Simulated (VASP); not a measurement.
# The crystal structure of YB₂

YB₂ (space group P6/mmm, No. 191); a = 3.248 Å and c = 3.790 Å. The picture shows the structure after relaxing cell and atoms with PBEsol with D3(BJ) dispersion in VASP.

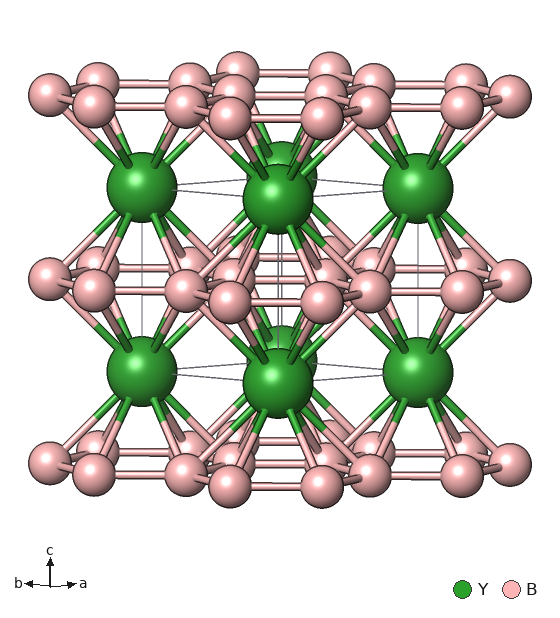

Thin lines mark the conventional cell. Atoms beyond the cell are drawn where they complete the neighbours of those inside.

Around each Y lie twelve B, 2.67 Å away. Each B is bound to three B and six Y. The bonds link all atoms into one three-dimensional net.

With 1 formula unit in a cell of 34.6 Å³ the density is 5.30 g/cm³.

The run (VASP, cell relaxation, PBEsol+D3(BJ), YB2, 3 atoms, k-mesh 12×12×10, cutoff 450 eV) took 28 s on 4 MPI ranks of Intel Xeon 6975P-C (Granite Rapids), shared host.
